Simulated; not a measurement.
## Run report: C₃H₄O₂, molecular dynamics

- system: C₃H₄O₂
- method: RKS r2SCAN-d3bjatm/6-31G*

The geometry comes from this level: PBE0-D4/def2-TZVP. Figures and captions count atoms from 1; the log counts them from 0 in places.

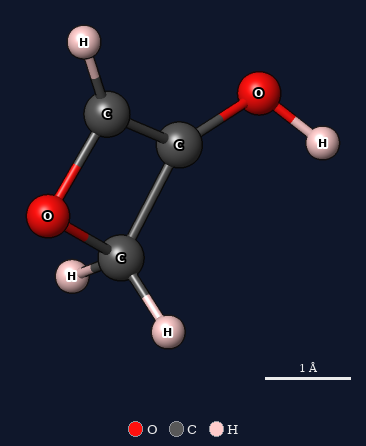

The starting structure (ball-and-stick view, seen at a tilt). Bond lengths as drawn: C–C 1.33 to 1.51 Å, C–H 1.08 to 1.09 Å, C–O 1.35 to 1.45 Å and H–O 0.96 Å.

## Key numbers

```tsv
quantity	value
outcome	finished
mean temperature over the second half	170 K
trajectory	20 steps, 20 fs
ensemble	nve
temperature in the input	300 K
time step	1 fs
potential energy (last step)	−7263.2728 eV
mean-field energy (last step)	−7263.2334 eV
dispersion energy (last step)	−0.0394 eV
SCF solution under orbital rotations (last step)	stable
largest force (length of the vector) (last step)	1.583 eV/Å
dipole moment (last step)	2.14 D
hardware	2 threads of Arm Neoverse V1, 23 GiB of memory available, shared host
wall time	52 s (CPU time 1.7 min)
peak memory	0.17 GiB
```

## Notes

So short a trajectory is not equilibrated.

## Input file
```yaml
crystal:
  periodic: [false, false, false]
  atoms:
    - {symbol: O, position_ang: [-0.170506, 1.828210, -0.253813]}
    - {symbol: C, position_ang: [0.117325, 0.518994, -0.129413]}
    - {symbol: C, position_ang: [1.211888, -0.233943, -0.213070]}
    - {symbol: O, position_ang: [0.628177, -1.429225, 0.213939]}
    - {symbol: C, position_ang: [-0.617901, -0.697459, 0.367787]}
    - {symbol: H, position_ang: [-1.014958, 1.932685, -0.701689]}
    - {symbol: H, position_ang: [2.262993, -0.164494, -0.450502]}
    - {symbol: H, position_ang: [-1.400744, -1.122675, -0.265238]}
    - {symbol: H, position_ang: [-0.927675, -0.678391, 1.414799]}
basis:
  gaussian: {orbitals: "6-31G*"}
hamiltonian: {xc: {name: r2SCAN}, dispersion: d3bjatm}
md: {timestep: 1 fs, n_steps: 20, ensemble: nve, temperature: 300, initial_velocities: maxwell_boltzmann, seed: 899}
```

Run as:
```bash
dft run in.yaml --threads 2 --pin off --events-out ev --progress --plain --max-ram 4352MiB
```

## What the program printed
```
Functional definition: r2SCAN
  name "r2SCAN"
  cite "Furness, Kaplan, Ning, Perdew & Sun, J. Phys. Chem. Lett. 11, 8208 (2020) doi:10.1021/acs.jpclett.0c02405"
  cite "Furness, Kaplan, Ning, Perdew & Sun, J. Phys. Chem. Lett. 11, 9248 (2020) doi:10.1021/acs.jpclett.0c03077"
  parent r2scan
  parameter k0 = 0.174
  parameter k1 = 0.065
  parameter a1 = 4.9479
  exchange = r2scan_x(k0 = k0, k1 = k1, a1 = a1)
  correlation = r2scan_c
939 factors; their error is unknown
mean field evaluation 1: about -7258.7052 eV, gradient 4.9e1 eV
mean field evaluation 2: about -7256.5119 eV, gradient 6.1e1 eV
mean field evaluation 4: about -7263.4405 eV, gradient 4.1e0 eV
mean field evaluation 8: about -7263.4792 eV, gradient 1.8e-1 eV
mean field evaluation 16: about -7263.4005 eV, gradient 3.3e-4 eV
mean field -7263.40054933 eV, -266.9250468783 hartree, gradient 3.9e-5 eV, S^2 0.000000; 0 other end points of the search recorded, 0 dependent functions left out
the calculation of the forces begins
reference -7263.40055502 eV, -266.9250470874 hartree; 19, 19 occupied and 64, 64 virtual orbitals, 939 factors
md step     0: t =     0.00 fs  T =   300.0 K  F+E_penalty+E_count = -7263.43986417 eV  E_kin = 0.271446 eV  conserved = -7263.16841818 eV  (29 SCF iters)
these checks for a lower state are left out or cut short: starts, cluster_reference, orbital_swaps, neighbouring_geometries, increment
939 factors; their error is unknown
mean field -7263.37633302 eV, -266.9241569453 hartree, gradient 1.6e-5 eV, S^2 0.000000; 0 other end points of the search recorded, 0 dependent functions left out
[... from here on the field's lines of each further geometry are left out, up to the last ...]
md step     1: t =     1.00 fs  T =   275.4 K  F+E_penalty+E_count = -7263.41563902 eV  E_kin = 0.249149 eV  conserved = -7263.16648963 eV  (33 SCF iters)
md step     2: t =     2.00 fs  T =   216.9 K  F+E_penalty+E_count = -7263.35865490 eV  E_kin = 0.196285 eV  conserved = -7263.16236981 eV  (33 SCF iters)
md step     3: t =     3.00 fs  T =   183.7 K  F+E_penalty+E_count = -7263.32815006 eV  E_kin = 0.166179 eV  conserved = -7263.16197108 eV  (32 SCF iters)
md step     4: t =     4.00 fs  T =   183.3 K  F+E_penalty+E_count = -7263.33093863 eV  E_kin = 0.165823 eV  conserved = -7263.16511592 eV  (32 SCF iters)
md step     5: t =     5.00 fs  T =   170.9 K  F+E_penalty+E_count = -7263.32156128 eV  E_kin = 0.154589 eV  conserved = -7263.16697241 eV  (33 SCF iters)
md step     6: t =     6.00 fs  T =   120.6 K  F+E_penalty+E_count = -7263.27346690 eV  E_kin = 0.109115 eV  conserved = -7263.16435151 eV  (33 SCF iters)
md step     7: t =     7.00 fs  T =    71.6 K  F+E_penalty+E_count = -7263.22536456 eV  E_kin = 0.064759 eV  conserved = -7263.16060588 eV  (33 SCF iters)
md step     8: t =     8.00 fs  T =    74.3 K  F+E_penalty+E_count = -7263.22925946 eV  E_kin = 0.067241 eV  conserved = -7263.16201860 eV  (33 SCF iters)
md step     9: t =     9.00 fs  T =   112.8 K  F+E_penalty+E_count = -7263.26721210 eV  E_kin = 0.102090 eV  conserved = -7263.16512185 eV  (33 SCF iters)
md step    10: t =    10.00 fs  T =   141.2 K  F+E_penalty+E_count = -7263.29334270 eV  E_kin = 0.127733 eV  conserved = -7263.16560937 eV  (33 SCF iters)
md step    11: t =    11.00 fs  T =   147.4 K  F+E_penalty+E_count = -7263.29773532 eV  E_kin = 0.133368 eV  conserved = -7263.16436748 eV  (33 SCF iters)
md step    12: t =    12.00 fs  T =   151.6 K  F+E_penalty+E_count = -7263.29998760 eV  E_kin = 0.137175 eV  conserved = -7263.16281230 eV  (33 SCF iters)
md step    13: t =    13.00 fs  T =   176.5 K  F+E_penalty+E_count = -7263.32303141 eV  E_kin = 0.159712 eV  conserved = -7263.16331933 eV  (33 SCF iters)
md step    14: t =    14.00 fs  T =   212.1 K  F+E_penalty+E_count = -7263.35806287 eV  E_kin = 0.191939 eV  conserved = -7263.16612410 eV  (32 SCF iters)
md step    15: t =    15.00 fs  T =   222.2 K  F+E_penalty+E_count = -7263.36727675 eV  E_kin = 0.201077 eV  conserved = -7263.16619989 eV  (33 SCF iters)
md step    16: t =    16.00 fs  T =   205.2 K  F+E_penalty+E_count = -7263.34948928 eV  E_kin = 0.185625 eV  conserved = -7263.16386405 eV  (33 SCF iters)
md step    17: t =    17.00 fs  T =   187.4 K  F+E_penalty+E_count = -7263.33392050 eV  E_kin = 0.169529 eV  conserved = -7263.16439124 eV  (51 SCF iters)
md step    18: t =    18.00 fs  T =   166.8 K  F+E_penalty+E_count = -7263.31578832 eV  E_kin = 0.150948 eV  conserved = -7263.16484053 eV  (33 SCF iters)
md step    19: t =    19.00 fs  T =   138.8 K  F+E_penalty+E_count = -7263.28890214 eV  E_kin = 0.125561 eV  conserved = -7263.16334121 eV  (33 SCF iters)
the calculation of the forces begins
reference -7263.23343048 eV, -266.9189053736 hartree; 19, 19 occupied and 64, 64 virtual orbitals, 939 factors
939 factors; their error is unknown
mean field evaluation 192: about -7263.2334 eV, gradient 1.7e-5 eV
mean field -7263.23342473 eV, -266.9189051624 hartree, gradient 1.7e-5 eV, S^2 0.000000; 1 other end points of the search recorded, 0 dependent functions left out
the calculation of the forces begins
reference -7263.23343048 eV, -266.9189053736 hartree; 19, 19 occupied and 64, 64 virtual orbitals, 939 factors
md step    20: t =    20.00 fs  T =   121.7 K  F+E_penalty+E_count = -7263.27279639 eV  E_kin = 0.110110 eV  conserved = -7263.16268609 eV  (51 SCF iters)
```

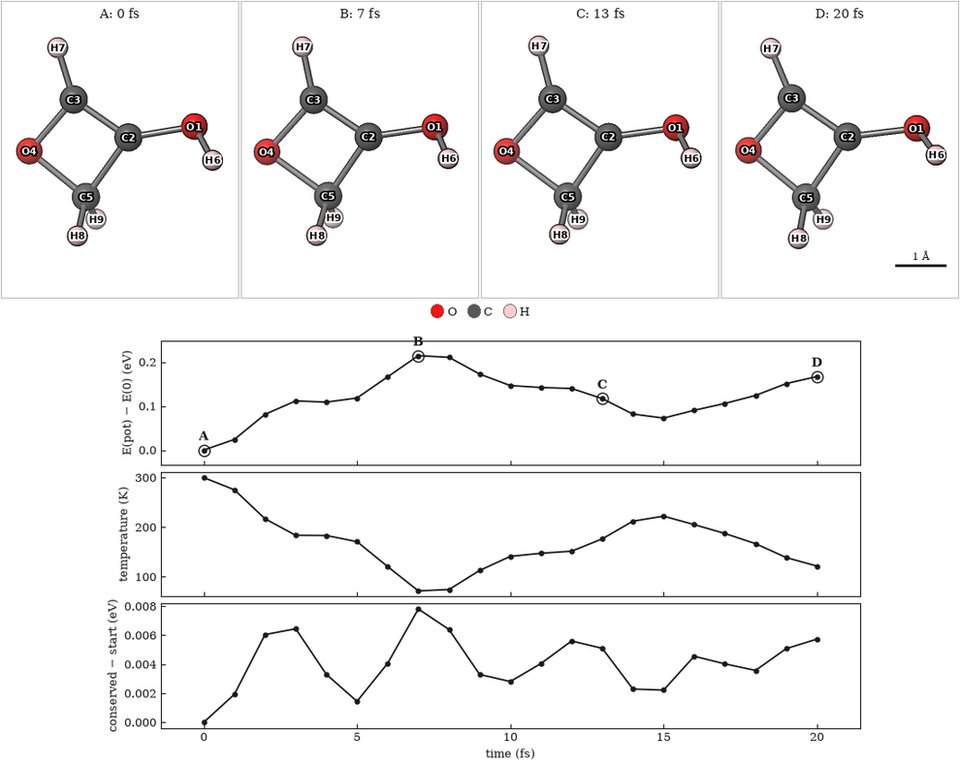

Frames of the molecular dynamics (ball-and-stick, seen at a tilt) above the curves, on which the letters mark them. The trajectory kept here has 21 frames over 20 fs. The temperature starts at 300 K, ranges from 72 to 300 K and averages 170 K over the second half. The potential energy ends 0.167 eV above its first value. The conserved quantity stays within 0.0078 eV. After an unweighted best fit of the last frame on the first, the root-mean-square displacement is 0.08 Å, and O1 has moved furthest (0.14 Å).

```
Total energy: -7263.27280214 eV, -266.9203522556 hartree
Atom 0 at    -0.209130     1.859533    -0.219074 Å, force    -0.233548    -0.653724    -0.732005 eV/Å
Atom 1 at     0.131763     0.509261    -0.161192 Å, force    -0.472555     1.009844    -0.414137 eV/Å
Atom 2 at     1.241232    -0.266233    -0.237266 Å, force    -0.638795     0.383613     0.278212 eV/Å
Atom 3 at     0.645868    -1.437777     0.233369 Å, force    -0.823034    -0.510251     0.287145 eV/Å
Atom 4 at    -0.631273    -0.694802     0.366764 Å, force    -0.208110     0.463110    -0.789288 eV/Å
Atom 5 at    -0.960546     2.039334    -0.862855 Å, force     1.123450    -0.704589     0.863856 eV/Å
Atom 6 at     2.302420    -0.307226    -0.442212 Å, force     0.080674     0.370831    -0.119117 eV/Å
Atom 7 at    -1.461006    -1.115971    -0.268230 Å, force     0.866569     0.113622     0.438903 eV/Å
Atom 8 at    -0.991356    -0.541366     1.390062 Å, force     0.305348    -0.472457     0.186431 eV/Å
Dipole moment:    -0.363454     0.147728    -0.210129 e Å
```

## Trajectory as extended XYZ (Å, eV, eV/Å), 11 of the 21 frames kept, from step=0 to step=20
```
9
Properties=species:S:1:pos:R:3:forces:R:3 step=0 time_fs=0.0 energy=-7263.43986 temperature=300.0
O    -0.1705    1.8282   -0.2538    0.3270   0.5227   0.1927
C     0.1173    0.5190   -0.1294   -0.4262   0.2389  -0.0971
C     1.2119   -0.2339   -0.2131    0.5332   0.0522  -0.1400
O     0.6282   -1.4292    0.2139    0.2147  -0.7245   0.1154
C    -0.6179   -0.6975    0.3678   -0.3128   0.1208   0.0735
H    -1.0150    1.9327   -0.7017   -0.3691  -0.0172  -0.1973
H     2.2630   -0.1645   -0.4505    0.1724  -0.0493  -0.0156
H    -1.4007   -1.1227   -0.2652   -0.1018  -0.1047  -0.0639
H    -0.9277   -0.6784    1.4148   -0.0374  -0.0389   0.1323
9
Properties=species:S:1:pos:R:3:forces:R:3 step=2 time_fs=2.0 energy=-7263.35865 temperature=216.9
O    -0.1713    1.8272   -0.2461   -1.3137   0.7941  -0.8178
C     0.1225    0.5217   -0.1378   -0.9079   0.1969   0.1975
C     1.2036   -0.2315   -0.2159    1.3794  -0.4952  -0.1847
O     0.6294   -1.4444    0.2216    0.3224   0.2184  -0.2267
C    -0.6184   -0.6819    0.3615    0.7073   0.0329   1.1697
H    -1.0397    1.9104   -0.7418    1.2162  -0.0641   0.7002
H     2.2573   -0.1226   -0.4574    0.0003  -0.2235   0.0494
H    -1.3569   -1.1079   -0.2578   -1.2341  -0.6226  -0.8627
H    -0.9038   -0.7025    1.4189   -0.1699   0.1632  -0.0250
9
Properties=species:S:1:pos:R:3:forces:R:3 step=4 time_fs=4.0 energy=-7263.33094 temperature=183.3
O    -0.1750    1.8280   -0.2403   -1.0730   0.7410  -0.8123
C     0.1248    0.5249   -0.1456   -0.9651   0.0211   0.4299
C     1.1997   -0.2306   -0.2192    1.6987  -0.7850  -0.1523
O     0.6313   -1.4591    0.2287    0.3486   1.0601  -0.5146
C    -0.6170   -0.6664    0.3587    0.1744  -0.8834   0.8834
H    -1.0228    1.8864   -0.7577    0.8834   0.1417   0.5740
H     2.2519   -0.0892   -0.4626   -0.0333  -0.3669   0.0796
H    -1.3557   -1.1144   -0.2795   -0.7525  -0.2448  -0.3350
H    -0.8864   -0.7206    1.4221   -0.2812   0.3161  -0.1527
9
Properties=species:S:1:pos:R:3:forces:R:3 step=6 time_fs=6.0 energy=-7263.27347 temperature=120.6
O    -0.1811    1.8306   -0.2362    0.6855   0.5195   0.2092
C     0.1240    0.5283   -0.1521   -0.5594  -0.3206   0.5685
C     1.2011   -0.2321   -0.2231    1.2928  -0.7637  -0.0233
O     0.6341   -1.4712    0.2347    0.2721   1.7008  -0.7146
C    -0.6151   -0.6538    0.3585   -0.8477  -1.9602  -0.0895
H    -0.9762    1.8680   -0.7543   -0.9763   0.4223  -0.5578
H     2.2459   -0.0696   -0.4648    0.1648  -0.4381   0.0505
H    -1.3821   -1.1296   -0.3131    0.3278   0.4556   0.6636
H    -0.8797   -0.7267    1.4199   -0.3597   0.3844  -0.1066
9
Properties=species:S:1:pos:R:3:forces:R:3 step=8 time_fs=8.0 energy=-7263.22926 temperature=74.3
O    -0.1857    1.8345   -0.2317    0.8735   0.3970   0.3194
C     0.1216    0.5305   -0.1567    0.0212  -0.6903   0.5950
C     1.2066   -0.2361   -0.2270    0.5693  -0.5281   0.1175
O     0.6376   -1.4793    0.2389    0.1204   2.0701  -0.7987
C    -0.6158   -0.6473    0.3583   -1.0687  -2.2891  -0.4925
H    -0.9627    1.8651   -0.7699   -1.1836   0.4923  -0.7177
H     2.2461   -0.0667   -0.4652    0.3435  -0.4481   0.0141
H    -1.3978   -1.1287   -0.3232    0.6797   0.6268   0.9346
H    -0.8865   -0.7183    1.4139   -0.3554   0.3693   0.0281
9
Properties=species:S:1:pos:R:3:forces:R:3 step=10 time_fs=10.0 energy=-7263.29334 temperature=141.2
O    -0.1886    1.8393   -0.2267   -0.8231   0.3424  -0.9070
C     0.1192    0.5306   -0.1594    0.4813  -0.8616   0.5111
C     1.2139   -0.2417   -0.2306    0.0671  -0.2050   0.1866
O     0.6413   -1.4824    0.2411   -0.0833   2.1445  -0.7640
C    -0.6197   -0.6480    0.3566   -0.3990  -1.7828  -0.0145
H    -0.9889    1.8806   -0.8089    0.6227   0.3249   0.5422
H     2.2587   -0.0808   -0.4648    0.2167  -0.4311   0.0297
H    -1.3896   -1.1053   -0.2995    0.1436   0.1749   0.3419
H    -0.9067   -0.6959    1.4087   -0.2260   0.2939   0.0739
9
Properties=species:S:1:pos:R:3:forces:R:3 step=12 time_fs=12.0 energy=-7263.29999 temperature=151.6
O    -0.1932    1.8450   -0.2238   -1.1506   0.1171  -1.2131
C     0.1182    0.5280   -0.1605    0.7034  -0.7200   0.3467
C     1.2216   -0.2480   -0.2335   -0.1416   0.0845   0.2086
O     0.6448   -1.4804    0.2416   -0.3281   1.9496  -0.6402
C    -0.6248   -0.6543    0.3550    0.7924  -0.7543   1.0191
H    -0.9950    1.9084   -0.8297    1.1483   0.1291   0.9314
H     2.2791   -0.1114   -0.4633   -0.1122  -0.3670   0.0724
H    -1.3774   -1.0762   -0.2642   -0.9081  -0.5997  -0.7166
H    -0.9352   -0.6624    1.4060   -0.0035   0.1607  -0.0084
9
Properties=species:S:1:pos:R:3:forces:R:3 step=14 time_fs=14.0 energy=-7263.35806 temperature=212.1
O    -0.2003    1.8508   -0.2235    0.3109  -0.3613  -0.1581
C     0.1195    0.5232   -0.1605    0.6632  -0.3135   0.1220
C     1.2287   -0.2540   -0.2358   -0.3123   0.2687   0.2492
O     0.6475   -1.4737    0.2405   -0.5720   1.5256  -0.4453
C    -0.6275   -0.6631    0.3564    0.8667  -0.2537   1.0201
H    -0.9614    1.9415   -0.8181   -0.0631   0.0629  -0.0131
H     2.2956   -0.1558   -0.4591   -0.2937  -0.2196   0.0695
H    -1.3970   -1.0681   -0.2536   -0.8035  -0.6780  -0.7740
H    -0.9640   -0.6229    1.4031    0.2038  -0.0311  -0.0704
9
Properties=species:S:1:pos:R:3:forces:R:3 step=16 time_fs=16.0 energy=-7263.34949 temperature=205.2
O    -0.2065    1.8558   -0.2236    1.8714  -0.9141   1.0508
C     0.1229    0.5173   -0.1602    0.3747   0.2274  -0.1239
C     1.2349   -0.2592   -0.2373   -0.5672   0.3490   0.3078
O     0.6488   -1.4633    0.2384   -0.7567   0.9219  -0.1933
C    -0.6278   -0.6729    0.3609   -0.1997  -0.3225  -0.0952
H    -0.9310    1.9773   -0.8079   -1.3497   0.0740  -1.0942
H     2.3016   -0.2085   -0.4524   -0.1742  -0.0116   0.0000
H    -1.4441   -1.0843   -0.2700    0.4879  -0.0839   0.1645
H    -0.9851   -0.5846    1.3977    0.3137  -0.2402  -0.0166
9
Properties=species:S:1:pos:R:3:forces:R:3 step=18 time_fs=18.0 energy=-7263.31579 temperature=166.8
O    -0.2088    1.8587   -0.2216    0.7955  -0.8657   0.1654
C     0.1274    0.5122   -0.1602   -0.0573   0.7005  -0.3223
C     1.2392   -0.2633   -0.2378   -0.7515   0.3746   0.3296
O     0.6484   -1.4508    0.2358   -0.8501   0.2048   0.0735
C    -0.6285   -0.6837    0.3651   -0.6833  -0.1289  -0.8613
H    -0.9445    2.0146   -0.8333   -0.0407  -0.3361  -0.0928
H     2.3012   -0.2616   -0.4457    0.0562   0.1969  -0.0854
H    -1.4743   -1.1044   -0.2813    1.1997   0.2542   0.6873
H    -0.9945   -0.5555    1.3919    0.3313  -0.4004   0.1061
9
Properties=species:S:1:pos:R:3:forces:R:3 step=20 time_fs=20.0 energy=-7263.27280 temperature=121.7
O    -0.2091    1.8595   -0.2191   -0.2335  -0.6537  -0.7320
C     0.1318    0.5093   -0.1612   -0.4726   1.0098  -0.4141
C     1.2412   -0.2662   -0.2373   -0.6388   0.3836   0.2782
O     0.6459   -1.4378    0.2334   -0.8230  -0.5103   0.2871
C    -0.6313   -0.6948    0.3668   -0.2081   0.4631  -0.7893
H    -0.9605    2.0393   -0.8629    1.1235  -0.7046   0.8639
H     2.3024   -0.3072   -0.4422    0.0807   0.3708  -0.1191
H    -1.4610   -1.1160   -0.2682    0.8666   0.1136   0.4389
H    -0.9914   -0.5414    1.3901    0.3053  -0.4725   0.1864
```

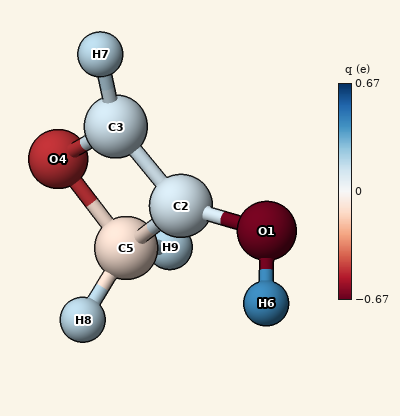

Mulliken charges, as the colour of each atom (ball-and-stick view, seen at a tilt; atoms are numbered from 1 in the order of the input). By element: O −0.64 to −0.48, C −0.10 to +0.13 and H +0.18 to +0.42 e.
